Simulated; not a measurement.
**Single-point calculation of La₂AuSi₃**

System: La₂AuSi₃ (P-6m2, 18 atoms in the cell).
Method: DFT, PBEsol, plane waves, PAW, no spin polarisation.

The structure derives from a Materials Project entry. Figures and captions count atoms from 1; the log counts them from 0 in places.

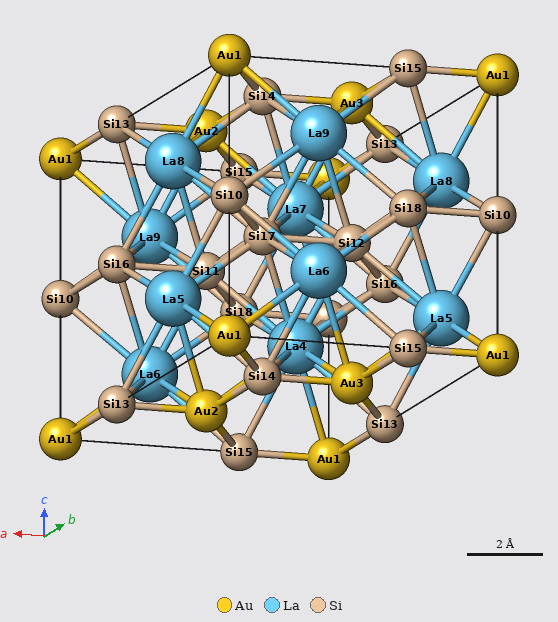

*The input geometry (ball-and-stick view of the cell of the calculation, seen at an oblique angle; atoms are numbered from 1 in the order of the input). An atom can appear more than once, as a periodic image.*

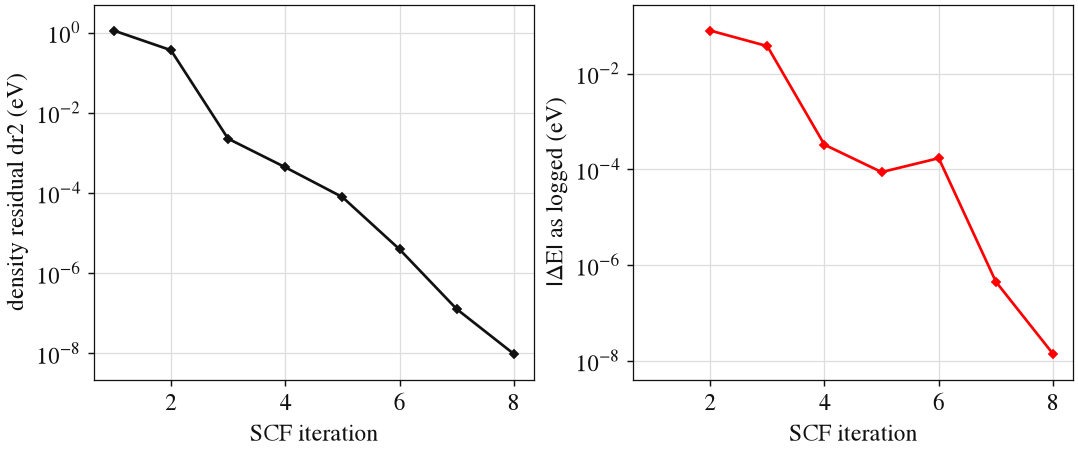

*Convergence of the self-consistent field: density residual dr2 and size of the energy change against the SCF iteration.*

The residual falls at every step.

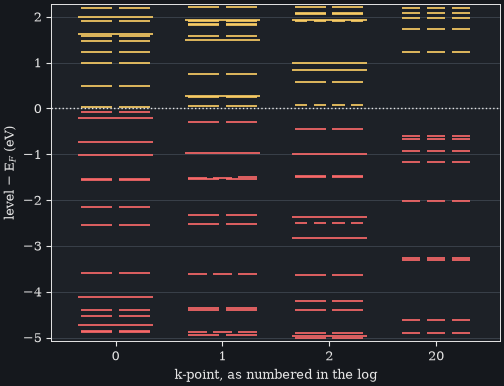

*Kohn–Sham levels near the Fermi level (dotted) at the few k-points that the log prints; levels within 0.02 eV of each other stand side by side.*

The system is metallic on the full mesh.

The input that produced these results follows, with the program's output.

**Input file**
```yaml
crystal:
  lattice:
    - [6.2924119524, -3.6329257403, 0.0]
    - [5.0e-09, 7.265851472, 0.0]
    - [0.0, 0.0, 8.6073053794]
  atoms:
    - { symbol: Au, position: [0.0, 0.0, 0.0] }
    - { symbol: Au, position: [0.6666666667, 0.3333333333, 0.0] }
    - { symbol: Au, position: [0.3333333333, 0.6666666667, 0.0] }
    - { symbol: La, position: [0.3333333333, 0.3333333333, 0.2547789992] }
    - { symbol: La, position: [0.0, 0.6666666667, 0.2547789992] }
    - { symbol: La, position: [0.6666666667, 1.0, 0.2547789992] }
    - { symbol: La, position: [0.3333333333, 0.3333333333, 0.7452210008] }
    - { symbol: La, position: [0.0, 0.6666666667, 0.7452210008] }
    - { symbol: La, position: [0.6666666667, 1.0, 0.7452210008] }
    - { symbol: Si, position: [0.0, 0.0, 0.5] }
    - { symbol: Si, position: [0.6666666667, 0.3333333333, 0.5] }
    - { symbol: Si, position: [0.3333333333, 0.6666666667, 0.5] }
    - { symbol: Si, position: [0.0, 0.3333333333, 0.0] }
    - { symbol: Si, position: [0.6666666667, 0.6666666667, 0.0] }
    - { symbol: Si, position: [0.3333333333, 1.0, 0.0] }
    - { symbol: Si, position: [0.0, 0.3333333333, 0.5] }
    - { symbol: Si, position: [0.6666666667, 0.6666666667, 0.5] }
    - { symbol: Si, position: [0.3333333333, 1.0, 0.5] }
basis:
  ecutwfc: 420
kpoints:
  mp_grid: { grid: [6, 6, 4] }
hamiltonian:
  xc: pbesol
scf:
  occupations: { method: tetrahedron_uncorrected }
output:
  forces: true
  eigenvalues: true
  stress: true
```

Launch command:
```bash
dft run input.yaml --threads 8 --pin off --max-ram 14336MiB --backend cpu --events-out ev --progress --plain --runs-dir out
```

**The program's output**
```
band count auto-derived: 99 (N_el = 159.0; filled up to band 80; 98 by the electrons, moments and atoms)
Engine: dft, aarch64-unknown-linux-gnu
Pseudopotentials: kind: paw
Pseudopotential: Au, paw, valence charge 19, recommended cutoff 420 eV (normal), Au.paw
Pseudopotential: La, paw, valence charge 11, recommended cutoff 420 eV (normal), La.paw
Pseudopotential: Si, paw, valence charge 4, recommended cutoff 420 eV (normal), Si.paw
Functional definition: PBEsol
  exchange = pbesol_x
  correlation = pbesol_c
Crystal: 18 atoms, lattice volume = 393.524 Å³
Basis set: ecut = 420 eV, 7721 PW (Γ), exchange–correlation on 100×100×120 points (8 copies of the dense FFT grid, shifted against one another)
Bands: 99, of which v1, the nominal top of the filled ones, is band 80 counted from 1 (79 counted from 0)
Symmetry: 36 space group operations
Space group: P-6m2 (ITA 187), of the structure as read, at distance tolerance 7.3e-5 Å
k-points: 21 of 144 (time reversal used)
Non-local potential: Au, projectors of the file, l = 0: 3, l = 1: 2, l = 2: 2, l = 3: 1
Non-local potential: La, projectors of the file, l = 0: 3, l = 1: 2, l = 2: 2, l = 3: 3
Non-local potential: Si, projectors of the file, l = 0: 2, l = 1: 2, l = 2: 2
PAW form: soft (Blöchl's): semilocal exchange-correlation on the pseudo side does not see the compensation charge
PAW frozen core: Au, regenerated for the run's functional, and the local potential with it (the file was generated under x = pbe(κ = 0.804, μ = 0.2195149727645171), c = pbe(β = 0.06672455060314922))
PAW frozen core: La, regenerated for the run's functional, and the local potential with it (the file was generated under x = pbe(κ = 0.804, μ = 0.2195149727645171), c = pbe(β = 0.06672455060314922))
PAW frozen core: Si, regenerated for the run's functional, and the local potential with it (the file was generated under x = pbe(κ = 0.804, μ = 0.2195149727645171), c = pbe(β = 0.06672455060314922))
PAW one-centre angular grid: Au, 590 points (default); XC on 64 Gauss nodes
PAW one-centre angular grid: La, 590 points (default); XC on 64 Gauss nodes
PAW one-centre angular grid: Si, 110 points (default); XC on 64 Gauss nodes
Initial density: superposition of atomic densities (neutral atoms: chi_scale 0, normalization atom), corrected by the library's trained network
Initial wavefunctions: pseudopotential atomic-orbital guess
Functional: x = pbesol(κ = 0.804, μ = 0.12345679012345678), c = pbesol(β = 0.046)
SCF iter   1: F=—  HF=-81597.141636 eV  |F-HF|=—  |Δ(HF+E_count)|=         —  Δρ=5.30e-3  dr2=1.12e0  ethr=1.77e-3  ⟨swp⟩=7.6  Hψ=9376  notcnv=0  defer=106
preconditioner: auto → Kerker (q_TF=auto, 2.346 Å⁻¹)  [metal: no gap  n_scr=84 (ndim 8)  ℏωp=20.8 eV  f_vac=0.000]
SCF iter   2: F=—  HF=-81597.062547 eV  |F-HF|=—  |Δ(HF+E_count)|=   7.91e-2  Δρ=3.06e-3  dr2=3.63e-1  ethr=7.04e-4  ⟨swp⟩=2.8  Hψ=3058  notcnv=0  defer=224
SCF iter   3: F=—  HF=-81597.025184 eV  |F-HF|=—  |Δ(HF+E_count)|=   3.74e-2  Δρ=6.08e-4  dr2=2.26e-3  ethr=2.29e-4  ⟨swp⟩=3.0  Hψ=3903  notcnv=0  defer=256
SCF iter   4: F=—  HF=-81597.024857 eV  |F-HF|=—  |Δ(HF+E_count)|=   3.27e-4  Δρ=2.74e-4  dr2=4.38e-4  ethr=1.42e-6  ⟨swp⟩=3.2  Hψ=3838  notcnv=0  defer=261
SCF iter   5: F=—  HF=-81597.024769 eV  |F-HF|=—  |Δ(HF+E_count)|=   8.76e-5  Δρ=7.57e-5  dr2=7.91e-5  ethr=2.75e-7  ⟨swp⟩=2.5  Hψ=3327  notcnv=0  defer=261
SCF iter   6: F=—  HF=-81597.024599 eV  |F-HF|=—  |Δ(HF+E_count)|=   1.71e-4  Δρ=2.01e-5  dr2=3.95e-6  ethr=4.98e-8  ⟨swp⟩=3.5  Hψ=3744  notcnv=0  defer=261
SCF iter   7: F=—  HF=-81597.024598 eV  |F-HF|=—  |Δ(HF+E_count)|=   4.50e-7  Δρ=4.60e-6  dr2=1.28e-7  ethr=2.48e-9  ⟨swp⟩=3.0  Hψ=3092  notcnv=0  defer=261
SCF iter   8: F=-81597.024598 eV  HF=-81597.024598 eV  |F-HF|=6.59e-9  |Δ(HF+E_count)|=   1.40e-8  Δρ=1.13e-6  dr2=9.74e-9  ethr=6.29e-11  ⟨swp⟩=12.8  Hψ=10126  notcnv=0
SCF 1 converged in 8 iterations: F = -81597.024598 eV  dr2 = 9.74e-9
  greatest PAW one-centre occupation: 1.001 electrons in one spin orbital (limit 2), on the Au atom at site 2 (counted from 0), in its partial waves of l = 0
SCF converged after 8 iterations
Free energy (F): -81597.024598 eV
Harris-Foulkes:  -81597.024598 eV  (|F-HF|=6.59e-9)
Internal energy: -81597.020978 eV  (E = F + TS)
E sigma→0 (E₀):  -81597.024598 eV
Entropy (-TS):   -0.003620 eV (-0.201 meV/atom)
Fermi energy:    11.889085 eV
--- Per-component energies (eV) ---
  E_band       = -1116.913350
  E_kinetic    = 3339.850012
  E_local      = -12638.041597  (includes V_loc(G=0)·N_el)
  E_nonlocal   = 1031.650750
  E_hartree    = 5395.218190
  E_xc         = -2015.327233
  E_vxc        = -2146.386900  (∫ρ·V_xc dr)
  E_paw        = -65152.693173  (= ΣΔE_a)
  E_vpaw       = -1494.435444  (= ΣTr[D̂ρ^β])
  E_aug_tail   = 0.004129  (compensation charges beyond the density's cutoff)
  E_ewald      = -11559.911596
  E_core_change = 2.229540  (= ΣΔE_core)
  E_smearing   = -0.003620  (= −TS)
  E_closure    = -0.000000  (closes the sum)
  Σ components = -81597.024598   (vs F -81597.024598, Δ=0.00e0)
--- Forces (eV/Å), atoms counted from 1 ---
  atom   1  Au     0.00000000     0.00000000     0.00000000
  atom   2  Au     0.00000000    -0.00000000     0.00000000
  atom   3  Au     0.00000000    -0.00000000     0.00000000
  atom   4  La    -0.00000000     0.00000000     0.02339217
  atom   5  La    -0.00000000     0.00000000     0.02339217
  atom   6  La    -0.00000000     0.00000000     0.02339217
  atom   7  La     0.00000000    -0.00000000    -0.02339217
  atom   8  La     0.00000000     0.00000000    -0.02339217
  atom   9  La    -0.00000000     0.00000000    -0.02339217
  atom  10  Si     0.00000000    -0.00000000     0.00000000
  atom  11  Si     0.00000000    -0.00000000     0.00000000
  atom  12  Si    -0.00000000    -0.00000000     0.00000000
  atom  13  Si     0.00000000    -0.00000000    -0.00000000
  atom  14  Si     0.00000000     0.00000000     0.00000000
  atom  15  Si     0.00000000     0.00000000    -0.00000000
  atom  16  Si    -0.00000000     0.00000000     0.00000000
  atom  17  Si    -0.00000000     0.00000000    -0.00000000
  atom  18  Si    -0.00000000     0.00000000    -0.00000000
  max |Σ_I F_I| component: 1.25e-16 eV/Å
--- Stress (GPa, compression-positive) ---
        0.132528       0.000000       0.000000
        0.000000       0.132528      -0.000000
        0.000000      -0.000000      -0.114165
  P = ⅓ Tr σ = 0.0503 GPa (0.503 kbar)
--- Band table (eV; the first three rows and the last of 21) ---
  k-point 0: bands = ["-94.5322", "-94.5322", "-94.5322", "-45.9564", "-45.9564", "-45.9562", "-45.9562", "-45.9555", "-45.9555", "-45.7755", "-45.7754", "-45.7754", "-20.2310", "-20.2122", "-20.1863", "-20.1863", "-20.1716", "-20.1716", "-4.4996", "-4.2028", "-4.2028", "-4.1729", "-4.1729", "-4.1711", "-4.1711", "-4.0905", "-4.0905", "-4.0674", "-4.0674", "-3.9825", "-3.8935", "-3.8935", "-3.7792", "-3.7792", "-3.7438", "-3.7438", "1.4024", "3.0008", "3.7026", "3.7026", "3.8316", "3.8316", "4.0394", "4.0394", "5.7964", "5.7964", "6.2200", "6.2200", "6.4749", "6.4749", "6.6434", "6.6434", "7.0031", "7.0031", "7.0247", "7.0247", "7.1693", "7.3649", "7.3649", "7.4859", "7.4859", "7.7797", "8.2868", "8.2868", "9.3478", "9.3478", "9.7314", "9.7314", "10.3296", "10.3296", "10.3573", "10.3573", "10.8796", "11.1546", "11.6783", "11.8124", "11.8124", "11.9092", "11.9092", "12.3708", "12.3708", "12.8707", "12.8707", "13.1190", "13.1190", "13.3588", "13.3588", "13.4590", "13.4590", "13.5194", "13.7910", "13.7910", "13.8727", "14.0776", "14.0776", "14.1966", "14.1966", "14.3305", "14.3305"]
  k-point 1: bands = ["-94.5322", "-94.5322", "-94.5322", "-45.9564", "-45.9564", "-45.9562", "-45.9562", "-45.9555", "-45.9555", "-45.7755", "-45.7753", "-45.7753", "-20.2284", "-20.2148", "-20.1845", "-20.1845", "-20.1735", "-20.1735", "-4.4353", "-4.1636", "-4.1636", "-4.1631", "-4.1631", "-4.1585", "-4.1585", "-4.0984", "-4.0984", "-4.0825", "-4.0825", "-4.0625", "-3.9370", "-3.9370", "-3.7746", "-3.7746", "-3.7485", "-3.7485", "1.5201", "2.8576", "3.7480", "3.7480", "3.8453", "3.8453", "3.9892", "3.9892", "5.7985", "5.7985", "6.1945", "6.1945", "6.5051", "6.5051", "6.6620", "6.6620", "6.9372", "6.9372", "6.9992", "6.9992", "7.0004", "7.4905", "7.4905", "7.5333", "7.5333", "8.2666", "8.2666", "8.2853", "9.3636", "9.3636", "9.5675", "9.5675", "10.3540", "10.3540", "10.3799", "10.3799", "10.3908", "10.9142", "11.5964", "11.5964", "11.9305", "11.9305", "12.1332", "12.1332", "12.1558", "12.6362", "12.6362", "13.3803", "13.4635", "13.4635", "13.6976", "13.6976", "13.7385", "13.7385", "13.7862", "13.7862", "13.8149", "14.0956", "14.0956", "14.2209", "14.2209", "14.2766", "14.2766"]
  k-point 2: bands = ["-94.5322", "-94.5322", "-94.5322", "-45.9564", "-45.9564", "-45.9562", "-45.9562", "-45.9555", "-45.9555", "-45.7755", "-45.7754", "-45.7754", "-20.2235", "-20.2198", "-20.1814", "-20.1814", "-20.1766", "-20.1766", "-4.3120", "-4.2011", "-4.1536", "-4.1536", "-4.1313", "-4.1313", "-4.1104", "-4.1104", "-4.1087", "-4.1087", "-4.0929", "-4.0929", "-4.0110", "-4.0110", "-3.7668", "-3.7668", "-3.7564", "-3.7564", "1.6655", "2.6878", "3.8381", "3.8381", "3.8593", "3.8593", "3.8944", "3.8944", "5.8005", "5.8005", "6.1688", "6.1688", "6.5391", "6.5391", "6.6810", "6.6810", "6.8727", "6.8727", "6.9120", "6.9952", "6.9952", "7.4952", "7.4952", "7.6943", "7.6943", "8.2459", "8.2459", "9.0683", "9.3793", "9.3793", "9.3856", "9.3856", "9.5126", "10.3815", "10.3815", "10.4026", "10.4026", "10.8977", "11.4295", "11.4295", "11.9680", "11.9680", "11.9695", "11.9695", "12.4549", "12.4549", "12.7209", "12.8784", "13.7907", "13.7907", "13.8004", "13.8004", "13.8165", "13.9491", "13.9491", "13.9794", "13.9794", "14.0972", "14.0972", "14.1821", "14.1821", "14.2243", "14.2243"]
  k-point 20: bands = ["-94.5322", "-94.5322", "-94.5322", "-45.9564", "-45.9564", "-45.9564", "-45.9557", "-45.9557", "-45.9557", "-45.7754", "-45.7754", "-45.7754", "-20.1955", "-20.1955", "-20.1955", "-20.1911", "-20.1911", "-20.1911", "-4.2258", "-4.2258", "-4.2258", "-4.1553", "-4.1553", "-4.1553", "-4.1186", "-4.1186", "-4.1186", "-4.0680", "-4.0680", "-4.0680", "-3.8586", "-3.8586", "-3.8586", "-3.8363", "-3.8363", "-3.8363", "2.5126", "2.5126", "2.5126", "3.3976", "3.3976", "3.3976", "5.6083", "5.6083", "5.6083", "5.9808", "5.9808", "5.9808", "6.3533", "6.3533", "6.3533", "6.7902", "6.7902", "6.7902", "6.9858", "6.9858", "6.9858", "7.2808", "7.2808", "7.2808", "8.5808", "8.5808", "8.5808", "8.6294", "8.6294", "8.6294", "9.8704", "9.8704", "9.8704", "10.7184", "10.7184", "10.7184", "10.9628", "10.9628", "10.9628", "11.2306", "11.2306", "11.2306", "11.2864", "11.2864", "11.2864", "13.1207", "13.1207", "13.1207", "13.6119", "13.6119", "13.6119", "13.8528", "13.8528", "13.8528", "13.9699", "13.9699", "13.9699", "14.0719", "14.0719", "14.0719", "14.2932", "14.2932", "14.2932"]
```

**Key numbers**

```tsv
quantity	value
outcome	converged
space group (tolerance 0.01 Å)	P-6m2 (187)
electrons treated	159
free energy	−81597.0246 eV
Fermi energy	11.889 eV
gap on the k-point mesh	none (metallic)
pressure	0.05 GPa
largest force (length of the vector)	0.023 eV/Å
hardware	8 threads of Arm Neoverse V2, 24 GiB of memory available, shared host
wall time	13 s (CPU time 97 s)
peak memory	2.1 GiB
```

**Remarks**

Settings chosen away from the usual ones: scf.occupations.width removed; scf.occupations.method set to tetrahedron_uncorrected (from gaussian). Spin–orbit coupling is left out, which matters for Au.
